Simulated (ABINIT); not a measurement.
# How the form of the self-energy moves the gap of CaO (Fm-3m), part 3 of 3

Wanted: the gap of CaO (Fm-3m) under several approximations, with cost.

ABINIT 10.8.3.22 (patched build); PBE and many-body steps on it, plane waves. Known limits of the many-body steps: not at the basis limit; coarse k mesh.

So far. Step 10 (One-shot Hartree-Fock): Against G0W0 in ABINIT (4×4×4 mesh, 46 bands, screening to 152.4 eV, Godby-Needs plasmon pole), the gap moves by +8.743 eV. Step 12 (G0W0, contour deformation): Against G0W0 in ABINIT (4×4×4 mesh, 46 bands, screening to 152.4 eV, Godby-Needs plasmon pole), the gap moves by −0.019 eV.

### Step 13. Screening, 4×4×4 mesh, 46 bands, screening to 152.4 eV

This step: RPA screening on PBE, plane waves, norm-conserving pseudopotentials.

File run.abi:

```
acell 3*1.0 Angstrom
rprim 
  -0.000000000000 2.403555696000 2.403555696000
  2.403555696000 -0.000000000000 2.403555696000
  2.403555696000 2.403555696000 -0.000000000000
ntypat 2
znucl 20 8
natom 2
typat 1 2
xred 
  0.000000000000 0.000000000000 0.000000000000
  0.500000000000 0.500000000000 0.500000000000
pp_dirpath "pseudos"
pseudos "Ca.upf, O.upf"
ecut 36
ngkpt 4 4 4
nshiftk 1
shiftk 0 0 0
kptopt 1
chksymbreak 0
istwfk *1
occopt 1
irdwfk 1
optdriver 3
nband 46
ecuteps 5.6
inclvkb 2
awtr 1
symchi 1
gwcalctyp 1
nfreqre 0
nfreqim 16
indata_prefix "in"
outdata_prefix "out"
tmpdata_prefix "tmp"
```

On the command line:

```
$ abinit run.abi > log
```

Numbers of over 12 decimals in the logs are rounded to 6 here.

What it wrote:

```text
.Version 10.8.3.22 of ABINIT. v10.8.2 released Aug 2026.

 Symmetries : space group Fm -3 m (#225); Bravais cF (face-center cubic)
[... echo of the input left out ...]
== DATASET  1 ==================================================================
-   mpi_nproc: 1, omp_nthreads: -1 (-1 if OMP is not activated)

--- !DatasetInfo
iteration_state: {dtset: 1, }
dimensions: {natom: 2, nkpt: 8, mband: 46, nsppol: 1, nspinor: 1, nspden: 1, mpw: 1964, }
cutoff_energies: {ecut:  36.0, pawecutdg:  -1.0, }
[...]
No. of calculated frequencies >  15, stop printing
 For q-point:  0.000010 0.000020 0.000030
  dielectric constant =   3.6793
  dielectric constant without local fields =   4.0312

  Average fulfillment of the sum rule on Im[epsilon] for q-point    1 :     51.81  [%]
[... wings left out ...]
  q-point number  2        q = ( 0.250000, 0.000000, 0.000000) [r.l.u.]
--------------------------------------------------------------------------------
[... chi0 elements left out ...]
  [... further frequencies ...]

 No. of calculated frequencies >  15, stop printing
  Average fulfillment of the sum rule on Im[epsilon] for q-point    2 :     68.48  [%]

 [... 6 further q-points ...]
```

The job ended after 31 s (1 MPI rank of Arm Neoverse V1, shared host; peak memory 0.15 GiB).

Numbers from this step:

| Item | Value |
| --- | --- |
| ε∞ with local fields, on this mesh, along the program's q direction | 3.679 |
| the same without local fields | 4.031 |
| plasma frequency | 28.19 eV |
| plane waves in the screening matrix | 113 |

### Step 14. G0W0, analytic continuation

This step: G0W0 on PBE, plane waves, norm-conserving pseudopotentials.

run.abi: that of step 13 with these lines changed.

```diff
@@ -23,11 +23,18 @@
 irdwfk 1
-optdriver 3
+optdriver 4
 nband 46
+gwcalctyp 1
+ecutsigx 36
+symsigma 1
+nkptgw 2
+kptgw 
+  0.0000000000 0.0000000000 0.0000000000
+  0.5000000000 0.5000000000 0.0000000000
+bdgw 
+  6 12
+  7 10
 ecuteps 5.6
-inclvkb 2
-awtr 1
-symchi 1
-gwcalctyp 1
-nfreqre 0
-nfreqim 16
+irdscr 1
+nomegasi 12
+omegasimax 25 eV
 indata_prefix "in"
```

On the command line:

```
$ abinit run.abi > log
```

What it wrote:

```text
.Version 10.8.3.22 of ABINIT. v10.8.2 released Aug 2026.

 Symmetries : space group Fm -3 m (#225); Bravais cF (face-center cubic)
[... echo of the input left out ...]
== DATASET  1 ==================================================================
-   mpi_nproc: 1, omp_nthreads: -1 (-1 if OMP is not activated)

--- !DatasetInfo
iteration_state: {dtset: 1, }
dimensions: {natom: 2, nkpt: 8, mband: 46, nsppol: 1, nspinor: 1, nspden: 1, mpw: 1964, }
cutoff_energies: {ecut:  36.0, pawecutdg:  -1.0, }
[...]
Band     E0 <VxcDFT>   SigX SigC(E0)      Z dSigC/dE  Sig(E)    E-E0       E
[...]
10   6.219 -16.134  -8.827  -4.170   0.819  -0.221 -13.614   2.520   8.739
       10   0.000   0.000   0.000  -0.031  -0.008  -0.011  -0.055  -0.055  -0.055

== END DATASET(S) ==============================================================
================================================================================

 -outvars: echo values of variables after computation  --------
           etotal      0.0000000000E+00
            nband          46
             nkpt           8
          spgroup         225
 [... the other variables as echoed above ...]

 Calculation completed.
```

It took 6.3 s on 1 MPI rank; peak memory 0.19 GiB.

This step gave:

| Quantity | Value |
| --- | --- |
| G0W0 gap on the points computed | 5.659 eV |
| starting gap on the mesh | 3.662 eV |
| k of the valence top | 0, 0, 0 |
| k of the conduction bottom | 0.5, 0.5, 0 |
| least direct G0W0 gap on the computed points | 5.998 eV |

Against G0W0 in ABINIT (4×4×4 mesh, 46 bands, screening to 152.4 eV, Godby-Needs plasmon pole), the gap moves by −0.057 eV.

### Step 15. The runs together

Times are wall times on 1 MPI rank of Arm Neoverse V1, shared host, good to a factor of about two. A run's time includes the screening step that it read.

```tsv
run	mesh	bands	screening cutoff (eV)	DFT gap (eV)	gap on the mesh (eV)	direct (eV)	ε∞ used	time
G0W0, Godby-Needs plasmon pole	4×4×4	46	152.4	3.662	5.716	6.052	3.68	20 s
G0W0, Hybertsen-Louie plasmon pole	4×4×4	46	152.4	3.662	5.786	6.079	3.68	20 s
G0W0, von der Linden-Horsch plasmon pole	4×4×4	46	152.4	3.662	5.709	5.996	3.68	18 s
G0W0, Engel-Farid plasmon pole	4×4×4	46	152.4	3.662	5.713	5.984	3.68	18 s
one-shot SEX	4×4×4	46	152.4	3.662	2.993	3.675	3.68	17 s
one-shot COHSEX	4×4×4	46	152.4	3.662	6.800	7.290	3.68	17 s
one-shot Hartree-Fock	4×4×4	-	-	3.662	14.459	14.510	-	2.5 s
G0W0, contour deformation	4×4×4	46	152.4	3.662	5.697	6.016	3.69	24 s
G0W0, analytic continuation	4×4×4	46	152.4	3.662	5.659	5.998	3.68	38 s
```

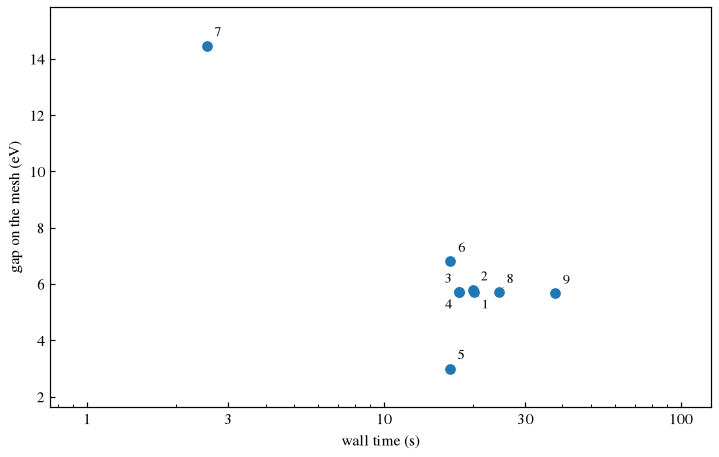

Result against wall time. Points are numbered: 1 G0W0, Godby-Needs plasmon ; 2 G0W0, Hybertsen-Louie plas; 3 G0W0, von der Linden-Horsc; 4 G0W0, Engel-Farid plasmon ; 5 one-shot SEX; 6 one-shot COHSEX; 7 one-shot Hartree-Fock; 8 G0W0, contour deformation; 9 G0W0, analytic continuatio.

### Step 16. Results

| Property | Result |
| --- | --- |
| G0W0, Godby-Needs plasmon pole | 5.716 eV |
| G0W0, Hybertsen-Louie plasmon pole | 5.786 eV |
| G0W0, von der Linden-Horsch plasmon pole | 5.709 eV |
| G0W0, Engel-Farid plasmon pole | 5.713 eV |
| one-shot SEX | 2.993 eV |
| one-shot COHSEX | 6.800 eV |
| one-shot Hartree-Fock | 14.459 eV |
| G0W0, contour deformation | 5.697 eV |
| G0W0, analytic continuation | 5.659 eV |
| known limits | not at the basis limit; coarse k mesh |

G0W0, Hybertsen-Louie plasmon pole: +0.070 eV against G0W0, Godby-Needs plasmon pole. G0W0, von der Linden-Horsch plasmon pole: −0.007 eV against G0W0, Godby-Needs plasmon pole. G0W0, Engel-Farid plasmon pole: −0.003 eV against G0W0, Godby-Needs plasmon pole. One-shot SEX: −2.723 eV against G0W0, Godby-Needs plasmon pole. One-shot COHSEX: +1.084 eV against G0W0, Godby-Needs plasmon pole. One-shot Hartree-Fock: +8.743 eV against G0W0, Godby-Needs plasmon pole. G0W0, contour deformation: −0.019 eV against G0W0, Godby-Needs plasmon pole. G0W0, analytic continuation: −0.057 eV against G0W0, Godby-Needs plasmon pole. Bare exchange alone opens the gap to 14.46 eV; against G0W0, correlation takes back 8.74 eV. Static COHSEX lies above G0W0: it lacks the factor Z and overstates the Coulomb hole of the filled states. Bands and cutoff are finite, so the gap is not at the basis limit. The miss can reach some tenths of an eV and take either sign; the mesh is an error of its own. In the G0W0 runs levels were corrected at 2 k points alone, so a gap called «on the mesh» is the least over those, and an edge elsewhere would be missed. The 4×4×4 mesh is coarse for this cell, which bears on the long-range parts of exchange and screening.

[Paths, hosts, dates, memory and timing lines, banners, echoed tables and standing remarks are left out of the program output.]

[Logs are printed without paths, hosts, clocks, repeated set-up lines and the standing remarks that a program may print on its own settings, such as how far it seeks lower states.]

[Runs of the session that timed out or met a known fault of the program may be left out.]

[Hosts, paths, dates, database ids (printed as entryN), source tags and the programs' standing remarks are cut or masked in the printed files.]

[G0W0 gaps are taken among the corrected bands and points alone; a level outside them can change the order at an edge.]

[Where the unnamed code stands beside ABINIT at settings called matched, ABINIT's density can come from a denser mesh and the files from another edition; pairs whose starting gaps differed by over 0.03 eV were left out, so agreement reads better than it is.]
